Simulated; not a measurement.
# H₂BrO (doublet): wB97M-V, B2PLYP, RPA-PBE over a scan of the distance O1–H3 along a hydrogen transfer, cc-pVDZ

How well do these functionals follow the top wave-function level for H₂BrO (doublet) over a scan of the distance O1–H3 along a hydrogen transfer?

Computed with an electronic-structure code, Gaussian basis. Level: cc-pVDZ, all electrons in the functionals, frozen cores in the correlation of double hybrids and RPA.

The runs, in order: wB97M-V, B2PLYP, RPA-PBE, at 0.892 Å; 0.960 Å; 1.055 Å; 1.150 Å; 1.245 Å; 1.340 Å; 1.435 Å; 1.530 Å; 1.625 Å.

8 further runs of the same task are left out: 1 for a mislabelled method, 2 for a known fault of the program, 5 that didn't finish.

### 1 The geometry

The geometry derives from fragments relaxed apart (PBE0/def2-TZVP) and kept rigid, so it is no stationary point. A hydrogen atom is moved between rigid fragments. No spin-orbit coupling is included. The filled d shell of Br may be among the frozen orbitals whatever the setting's name suggests; the logs give the count.

4 atoms, charge 0, spin multiplicity 2.

Atoms are counted from 1 here; the program's logs count them from 0.

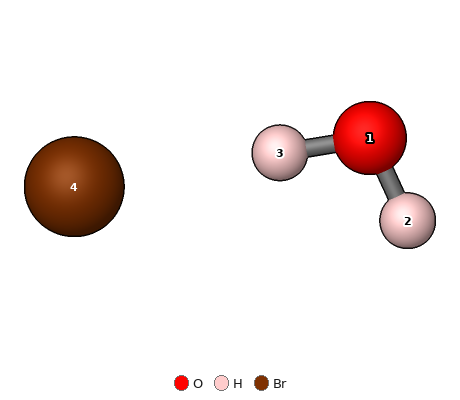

The structure; oxygen red, hydrogen pink, bromine brown; atoms are numbered from 1 in the order of the file.

No dispersion term is added; wB97M-V holds VV10 nonlocal correlation.

The geometry shown and the zero of energy belong to the point 0.960 Å. The yardstick, UCCSDT(Q), and other wave-function levels (R restricted, U unrestricted, valence and pair active spaces) come from earlier runs.

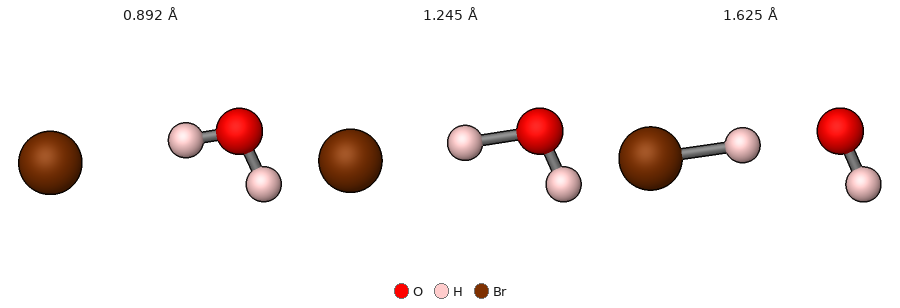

Three points of the scan; sticks are drawn by distance.

### 2 wB97M-V, 0.892 Å

File in.yaml:

```yaml
crystal:
  periodic: [false, false, false]
  atoms:
    - {symbol: O, position_ang: [-0.949423, -0.231644, 0.000000]}
    - {symbol: H, position_ang: [-1.198732, 0.694932, 0.000000]}
    - {symbol: H, position_ang: [-0.057423, -0.231644, 0.000000]}
    - {symbol: Br, position_ang: [2.205577, -0.231644, 0.000000]}
basis:
  gaussian: {orbitals: cc-pVDZ}
magnetization: {spin_polarized: true, initial_magnetization: 1}
hamiltonian: {xc: {name: wB97M-V}}
output: {forces: true, orbitals: {seedname: orbitals}}
```

Started as:

```console
$ dft run in.yaml --threads 1 --pin off --events-out ev --progress --plain --max-ram 2393MiB
```

Standard output (excerpt; [...] marks lines left out):

```text
Functional definition: wB97M-V
  name "wB97M-V"
  cite "Mardirossian & Head-Gordon, J. Chem. Phys. 144, 214110 (2016) doi:10.1063/1.4952647"
  cite "Becke, J. Chem. Phys. 107, 8554 (1997) doi:10.1063/1.475007"
  cite "Vydrov & Van Voorhis, J. Chem. Phys. 133, 244103 (2010) doi:10.1063/1.3521275"
  # Of w^i u^j: cxij and so on, Table III.
[...]
  gx(w, u) = 1 - cx + cx01*u + cx10*w
  gss(w, u) = css00 + css04*u^4 + css10*w + css20*w^2 + css43*w^4*u^3
  gos(w, u) = cos00 + cos10*w + (cos20 + cos21*u)*w^2 + (cos60 + cos61*u)*w^6
[...]
      + integral(e_c_pw_mod_opposite_spin*gos(b97_w_opposite, b97_u_opposite)) + vv10(b, c)
530 factors; integrals over basis functions are off by at most 1.6e-3 eV
116 factors; integrals over basis functions are off by at most 6.6e-6 eV
[...]
mean field -72118.95563408 eV, -2650.3227355686 hartree, gradient 2.7e-6 eV, S^2 0.751516; 2 other end points of the search recorded, 0 dependent functions left out
[...]
reference -72118.95565966 eV, -2650.3227365085 hartree; 23, 22 occupied and 28, 29 virtual orbitals, 530 factors
Total energy: -72118.95565966 eV, -2650.3227365085 hartree
Atom 0 at    -0.949423    -0.231644     0.000000 Å, force    -5.099818    -0.299813    -0.000000 eV/Å
Atom 1 at    -1.198732     0.694932     0.000000 Å, force    -0.012150     0.267271    -0.000000 eV/Å
Atom 2 at    -0.057423    -0.231644     0.000000 Å, force     4.606412     0.020898     0.000000 eV/Å
Atom 3 at     2.205577    -0.231644     0.000000 Å, force     0.505556     0.011643    -0.000000 eV/Å
Dipole moment:     0.313630     0.306521    -0.000000 e Å
```

It took 17 s on 1 thread of Arm Neoverse V2, shared host.

From the report: ⟨S²⟩ of the determinant 0.752 (pure doublet: 0.75).

### 3 wB97M-V, 0.960 Å

File in.yaml:

```yaml
crystal:
  periodic: [false, false, false]
  atoms:
    - {symbol: O, position_ang: [-0.966305, -0.231644, 0.000000]}
    - {symbol: H, position_ang: [-1.215614, 0.694932, 0.000000]}
    - {symbol: H, position_ang: [-0.006776, -0.231644, 0.000000]}
    - {symbol: Br, position_ang: [2.188695, -0.231644, 0.000000]}
basis:
  gaussian: {orbitals: cc-pVDZ}
magnetization: {spin_polarized: true, initial_magnetization: 1}
hamiltonian: {xc: {name: wB97M-V}}
output: {forces: true, orbitals: {seedname: orbitals}}
```

Launched as before.

Standard output:

```text
Functional definition: wB97M-V
  name "wB97M-V"
  cite "Mardirossian & Head-Gordon, J. Chem. Phys. 144, 214110 (2016) doi:10.1063/1.4952647"
  cite "Becke, J. Chem. Phys. 107, 8554 (1997) doi:10.1063/1.475007"
  cite "Vydrov & Van Voorhis, J. Chem. Phys. 133, 244103 (2010) doi:10.1063/1.3521275"
  # Of w^i u^j: cxij and so on, Table III.
  parameter omega = 0.3/bohr
  parameter cx = 0.15
  parameter cx01 = 1.007
  parameter cx10 = 0.259
  parameter css00 = 0.443
  parameter css04 = -1.437
  parameter css10 = -4.535
  parameter css20 = -3.390
  parameter css43 = 4.278
  parameter cos00 = 1.000
  parameter cos10 = 1.358
  parameter cos20 = 2.924
  parameter cos21 = -8.812
  parameter cos60 = -1.390
  parameter cos61 = 9.142
  parameter b = 6.0
  parameter c = 0.01
  gx(w, u) = 1 - cx + cx01*u + cx10*w
  gss(w, u) = css00 + css04*u^4 + css10*w + css20*w^2 + css43*w^4*u^3
  gos(w, u) = cos00 + cos10*w + (cos20 + cos21*u)*w^2 + (cos60 + cos61*u)*w^6
  exchange = spin_sum(e_x_unif_sr(omega)*gx(b97_w, b97_u_x)) + cx*exact_x_sr(omega) + exact_x_lr(omega)
  correlation = spin_sum(e_c_pw_mod_same_spin*gss(b97_w, b97_u_same))
      + integral(e_c_pw_mod_opposite_spin*gos(b97_w_opposite, b97_u_opposite)) + vv10(b, c)
531 factors; integrals over basis functions are off by at most 1.4e-3 eV
116 factors; integrals over basis functions are off by at most 6.8e-6 eV
mean field evaluation 1: about -72116.0259 eV, gradient 2.9e1 eV
mean field evaluation 2: about -72113.9903 eV, gradient 3.7e1 eV
mean field evaluation 4: about -72119.0635 eV, gradient 8.0e-1 eV
mean field evaluation 8: about -72119.0966 eV, gradient 6.2e-2 eV
mean field evaluation 16: about -72119.0969 eV, gradient 2.2e-4 eV
mean field evaluation 32: about -72119.0901 eV, gradient 8.7e-1 eV
mean field -72119.09694672 eV, -2650.3279287123 hartree, gradient 5.5e-9 eV, S^2 0.751529; 2 other end points of the search recorded, 0 dependent functions left out
the calculation of the forces begins
reference -72119.09697232 eV, -2650.3279296530 hartree; 23, 22 occupied and 28, 29 virtual orbitals, 531 factors
Total energy: -72119.09697232 eV, -2650.3279296530 hartree
Atom 0 at    -0.966305    -0.231644     0.000000 Å, force    -0.606283    -0.463999    -0.000000 eV/Å
Atom 1 at    -1.215614     0.694932     0.000000 Å, force     0.068287     0.330119    -0.000000 eV/Å
Atom 2 at    -0.006776    -0.231644     0.000000 Å, force    -0.064458     0.126086     0.000000 eV/Å
Atom 3 at     2.188695    -0.231644     0.000000 Å, force     0.602454     0.007794    -0.000000 eV/Å
Dipole moment:     0.345294     0.303000     0.000000 e Å
```

Run time: 32 s. Hardware: 1 thread of Arm Neoverse V2, shared host.

From the report: ⟨S²⟩ of the determinant 0.752 (pure doublet: 0.75).

### 4 wB97M-V, 1.055 Å

File in.yaml:

```yaml
crystal:
  periodic: [false, false, false]
  atoms:
    - {symbol: O, position_ang: [-0.990173, -0.231644, 0.000000]}
    - {symbol: H, position_ang: [-1.239482, 0.694932, 0.000000]}
    - {symbol: H, position_ang: [0.064827, -0.231644, 0.000000]}
    - {symbol: Br, position_ang: [2.164827, -0.231644, 0.000000]}
basis:
  gaussian: {orbitals: cc-pVDZ}
magnetization: {spin_polarized: true, initial_magnetization: 1}
hamiltonian: {xc: {name: wB97M-V}}
output: {orbitals: {seedname: orbitals}}
```

The command is unchanged.

Standard output (excerpt; [...] marks lines left out):

```text
Functional definition: wB97M-V
  name "wB97M-V"
  cite "Mardirossian & Head-Gordon, J. Chem. Phys. 144, 214110 (2016) doi:10.1063/1.4952647"
  cite "Becke, J. Chem. Phys. 107, 8554 (1997) doi:10.1063/1.475007"
  cite "Vydrov & Van Voorhis, J. Chem. Phys. 133, 244103 (2010) doi:10.1063/1.3521275"
  # Of w^i u^j: cxij and so on, Table III.
[...]
  gx(w, u) = 1 - cx + cx01*u + cx10*w
[...]
531 factors; integrals over basis functions are off by at most 1.5e-3 eV
115 factors; integrals over basis functions are off by at most 7.4e-6 eV
[...]
mean field -72118.89065095 eV, -2650.3203474827 hartree, gradient 8.1e-6 eV, S^2 0.751557; 2 other end points of the search recorded, 0 dependent functions left out
reference -72118.89067662 eV, -2650.3203484261 hartree; 23, 22 occupied and 28, 29 virtual orbitals, 531 factors
Total energy: -72118.89067662 eV, -2650.3203484261 hartree
```

Run time: 17 s. Hardware: 1 thread of Arm Neoverse V2, shared host.

From the report: ⟨S²⟩ of the determinant 0.752 (pure doublet: 0.75).

From 0.960 Å: +0.206 eV.

### 5 wB97M-V, 1.150 Å

File in.yaml:

```yaml
crystal:
  periodic: [false, false, false]
  atoms:
    - {symbol: O, position_ang: [-1.013923, -0.231644, 0.000000]}
    - {symbol: H, position_ang: [-1.263232, 0.694932, 0.000000]}
    - {symbol: H, position_ang: [0.136077, -0.231644, 0.000000]}
    - {symbol: Br, position_ang: [2.141077, -0.231644, 0.000000]}
basis:
  gaussian: {orbitals: cc-pVDZ}
magnetization: {spin_polarized: true, initial_magnetization: 1}
hamiltonian: {xc: {name: wB97M-V}}
output: {orbitals: {seedname: orbitals}}
```

Launched as before.

Standard output (excerpt; [...] marks lines left out):

```text
Functional definition: wB97M-V
  name "wB97M-V"
  cite "Mardirossian & Head-Gordon, J. Chem. Phys. 144, 214110 (2016) doi:10.1063/1.4952647"
  cite "Becke, J. Chem. Phys. 107, 8554 (1997) doi:10.1063/1.475007"
  cite "Vydrov & Van Voorhis, J. Chem. Phys. 133, 244103 (2010) doi:10.1063/1.3521275"
  # Of w^i u^j: cxij and so on, Table III.
[...]
  gx(w, u) = 1 - cx + cx01*u + cx10*w
[...]
531 factors; integrals over basis functions are off by at most 1.7e-3 eV
115 factors; integrals over basis functions are off by at most 7.4e-6 eV
[...]
mean field -72118.47492669 eV, -2650.3050698980 hartree, gradient 6.9e-7 eV, S^2 0.756855; 5 other end points of the search recorded, 0 dependent functions left out
reference -72118.47495227 eV, -2650.3050708380 hartree; 23, 22 occupied and 28, 29 virtual orbitals, 531 factors
Total energy: -72118.47495227 eV, -2650.3050708380 hartree
```

It took 45 s on 1 thread of Arm Neoverse V2, shared host.

From the report: ⟨S²⟩ of the determinant 0.757 (pure doublet: 0.75).

From 0.960 Å: +0.622 eV.

### 6 wB97M-V, 1.245 Å

File in.yaml:

```yaml
crystal:
  periodic: [false, false, false]
  atoms:
    - {symbol: O, position_ang: [-1.037673, -0.231644, 0.000000]}
    - {symbol: H, position_ang: [-1.286982, 0.694932, 0.000000]}
    - {symbol: H, position_ang: [0.207327, -0.231644, 0.000000]}
    - {symbol: Br, position_ang: [2.117327, -0.231644, 0.000000]}
basis:
  gaussian: {orbitals: cc-pVDZ}
magnetization: {spin_polarized: true, initial_magnetization: 1}
hamiltonian: {xc: {name: wB97M-V}}
output: {orbitals: {seedname: orbitals}}
```

The command is unchanged.

Standard output (excerpt; [...] marks lines left out):

```text
Functional definition: wB97M-V
  name "wB97M-V"
  cite "Mardirossian & Head-Gordon, J. Chem. Phys. 144, 214110 (2016) doi:10.1063/1.4952647"
  cite "Becke, J. Chem. Phys. 107, 8554 (1997) doi:10.1063/1.475007"
  cite "Vydrov & Van Voorhis, J. Chem. Phys. 133, 244103 (2010) doi:10.1063/1.3521275"
  # Of w^i u^j: cxij and so on, Table III.
[...]
  gx(w, u) = 1 - cx + cx01*u + cx10*w
[...]
532 factors; integrals over basis functions are off by at most 1.8e-3 eV
115 factors; integrals over basis functions are off by at most 7.6e-6 eV
[...]
mean field -72118.06148013 eV, -2650.2898760170 hartree, gradient 6.3e-6 eV, S^2 0.765599; 5 other end points of the search recorded, 0 dependent functions left out
reference -72118.06150567 eV, -2650.2898769555 hartree; 23, 22 occupied and 28, 29 virtual orbitals, 532 factors
Total energy: -72118.06150567 eV, -2650.2898769555 hartree
```

Wall time 24 s (1 thread of Arm Neoverse V2, shared host).

From the report: ⟨S²⟩ of the determinant 0.766 (pure doublet: 0.75).

From 0.960 Å: +1.035 eV.

### 7 wB97M-V, 1.340 Å

File in.yaml:

```yaml
crystal:
  periodic: [false, false, false]
  atoms:
    - {symbol: O, position_ang: [-1.061423, -0.231644, 0.000000]}
    - {symbol: H, position_ang: [-1.310732, 0.694932, 0.000000]}
    - {symbol: H, position_ang: [0.278577, -0.231644, 0.000000]}
    - {symbol: Br, position_ang: [2.093577, -0.231644, 0.000000]}
basis:
  gaussian: {orbitals: cc-pVDZ}
magnetization: {spin_polarized: true, initial_magnetization: 1}
hamiltonian: {xc: {name: wB97M-V}}
output: {orbitals: {seedname: orbitals}}
```

Launched as before.

Standard output (excerpt; [...] marks lines left out):

```text
Functional definition: wB97M-V
  name "wB97M-V"
  cite "Mardirossian & Head-Gordon, J. Chem. Phys. 144, 214110 (2016) doi:10.1063/1.4952647"
  cite "Becke, J. Chem. Phys. 107, 8554 (1997) doi:10.1063/1.475007"
  cite "Vydrov & Van Voorhis, J. Chem. Phys. 133, 244103 (2010) doi:10.1063/1.3521275"
  # Of w^i u^j: cxij and so on, Table III.
[...]
  gx(w, u) = 1 - cx + cx01*u + cx10*w
[...]
534 factors; integrals over basis functions are off by at most 1.5e-3 eV
115 factors; integrals over basis functions are off by at most 7.8e-6 eV
[...]
mean field -72117.77284856 eV, -2650.2792690023 hartree, gradient 1.1e-5 eV, S^2 0.774686; 6 other end points of the search recorded, 0 dependent functions left out
reference -72117.77287401 eV, -2650.2792699377 hartree; 23, 22 occupied and 28, 29 virtual orbitals, 534 factors
Total energy: -72117.77287401 eV, -2650.2792699377 hartree
```

It took 25 s on 1 thread of Arm Neoverse V2, shared host.

From the report: ⟨S²⟩ of the determinant 0.775 (pure doublet: 0.75).

From 0.960 Å: +1.324 eV.

### 8 wB97M-V, 1.435 Å

File in.yaml:

```yaml
crystal:
  periodic: [false, false, false]
  atoms:
    - {symbol: O, position_ang: [-1.085173, -0.231644, 0.000000]}
    - {symbol: H, position_ang: [-1.334482, 0.694932, 0.000000]}
    - {symbol: H, position_ang: [0.349827, -0.231644, 0.000000]}
    - {symbol: Br, position_ang: [2.069827, -0.231644, 0.000000]}
basis:
  gaussian: {orbitals: cc-pVDZ}
magnetization: {spin_polarized: true, initial_magnetization: 1}
hamiltonian: {xc: {name: wB97M-V}}
output: {orbitals: {seedname: orbitals}}
```

The command is unchanged.

Standard output (excerpt; [...] marks lines left out):

```text
Functional definition: wB97M-V
  name "wB97M-V"
  cite "Mardirossian & Head-Gordon, J. Chem. Phys. 144, 214110 (2016) doi:10.1063/1.4952647"
  cite "Becke, J. Chem. Phys. 107, 8554 (1997) doi:10.1063/1.475007"
  cite "Vydrov & Van Voorhis, J. Chem. Phys. 133, 244103 (2010) doi:10.1063/1.3521275"
  # Of w^i u^j: cxij and so on, Table III.
[...]
  gx(w, u) = 1 - cx + cx01*u + cx10*w
[...]
532 factors; integrals over basis functions are off by at most 1.9e-3 eV
115 factors; integrals over basis functions are off by at most 7.9e-6 eV
[...]
mean field -72117.69366858 eV, -2650.2763591919 hartree, gradient 4.9e-6 eV, S^2 0.771071; 5 other end points of the search recorded, 0 dependent functions left out
reference -72117.69369394 eV, -2650.2763601239 hartree; 23, 22 occupied and 28, 29 virtual orbitals, 532 factors
Total energy: -72117.69369394 eV, -2650.2763601239 hartree
```

Run time: 24 s. Hardware: 1 thread of Arm Neoverse V2, shared host.

From the report: ⟨S²⟩ of the determinant 0.771 (pure doublet: 0.75).

From 0.960 Å: +1.403 eV.

### 9 wB97M-V, 1.530 Å

File in.yaml:

```yaml
crystal:
  periodic: [false, false, false]
  atoms:
    - {symbol: O, position_ang: [-1.108923, -0.231644, 0.000000]}
    - {symbol: H, position_ang: [-1.358232, 0.694932, 0.000000]}
    - {symbol: H, position_ang: [0.421077, -0.231644, 0.000000]}
    - {symbol: Br, position_ang: [2.046077, -0.231644, 0.000000]}
basis:
  gaussian: {orbitals: cc-pVDZ}
magnetization: {spin_polarized: true, initial_magnetization: 1}
hamiltonian: {xc: {name: wB97M-V}}
output: {forces: true, orbitals: {seedname: orbitals}}
```

Same command.

Standard output:

```text
Functional definition: wB97M-V
  name "wB97M-V"
  cite "Mardirossian & Head-Gordon, J. Chem. Phys. 144, 214110 (2016) doi:10.1063/1.4952647"
  cite "Becke, J. Chem. Phys. 107, 8554 (1997) doi:10.1063/1.475007"
  cite "Vydrov & Van Voorhis, J. Chem. Phys. 133, 244103 (2010) doi:10.1063/1.3521275"
  # Of w^i u^j: cxij and so on, Table III.
  parameter omega = 0.3/bohr
  parameter cx = 0.15
  parameter cx01 = 1.007
  parameter cx10 = 0.259
  parameter css00 = 0.443
  parameter css04 = -1.437
  parameter css10 = -4.535
  parameter css20 = -3.390
  parameter css43 = 4.278
  parameter cos00 = 1.000
  parameter cos10 = 1.358
  parameter cos20 = 2.924
  parameter cos21 = -8.812
  parameter cos60 = -1.390
  parameter cos61 = 9.142
  parameter b = 6.0
  parameter c = 0.01
  gx(w, u) = 1 - cx + cx01*u + cx10*w
  gss(w, u) = css00 + css04*u^4 + css10*w + css20*w^2 + css43*w^4*u^3
  gos(w, u) = cos00 + cos10*w + (cos20 + cos21*u)*w^2 + (cos60 + cos61*u)*w^6
  exchange = spin_sum(e_x_unif_sr(omega)*gx(b97_w, b97_u_x)) + cx*exact_x_sr(omega) + exact_x_lr(omega)
  correlation = spin_sum(e_c_pw_mod_same_spin*gss(b97_w, b97_u_same))
      + integral(e_c_pw_mod_opposite_spin*gos(b97_w_opposite, b97_u_opposite)) + vv10(b, c)
531 factors; integrals over basis functions are off by at most 1.6e-3 eV
115 factors; integrals over basis functions are off by at most 8.0e-6 eV
mean field evaluation 1: about -72109.9829 eV, gradient 3.8e1 eV
mean field evaluation 2: about -72090.7987 eV, gradient 7.5e1 eV
mean field evaluation 4: about -72116.8408 eV, gradient 7.6e0 eV
mean field evaluation 8: about -72116.8158 eV, gradient 6.6e0 eV
mean field evaluation 16: about -72117.8182 eV, gradient 2.7e-5 eV
mean field evaluation 32: about -72117.8182 eV, gradient 9.9e-4 eV
mean field evaluation 64: about -72117.8071 eV, gradient 9.3e-2 eV
mean field -72117.81818922 eV, -2650.2809352410 hartree, gradient 2.1e-10 eV, S^2 0.752691; 4 other end points of the search recorded, 0 dependent functions left out
the calculation of the forces begins
reference -72117.81821450 eV, -2650.2809361700 hartree; 23, 22 occupied and 28, 29 virtual orbitals, 531 factors
WARN: the results are in doubt because the forces break the atoms' symmetry
Total energy: -72117.81821450 eV, -2650.2809361700 hartree
Atom 0 at    -1.108923    -0.231644     0.000000 Å, force    -0.013031    -1.194313    -0.026344 eV/Å
Atom 1 at    -1.358232     0.694932     0.000000 Å, force    -0.333286     1.247067    -0.000000 eV/Å
Atom 2 at     0.421077    -0.231644     0.000000 Å, force     2.405900    -0.103709     0.051147 eV/Å
Atom 3 at     2.046077    -0.231644     0.000000 Å, force    -2.059582     0.050955    -0.024804 eV/Å
Dipole moment:    -0.838951     0.350091     0.003881 e Å
In doubt: the forces break the atoms' symmetry
```

Run time: 64 s. Hardware: 1 thread of Arm Neoverse V2, shared host.

From the report: ⟨S²⟩ of the determinant 0.753 (pure doublet: 0.75). The program marks this result as in doubt; its last lines say why.

From 0.960 Å: +1.279 eV.

[end of part 1 of 3]
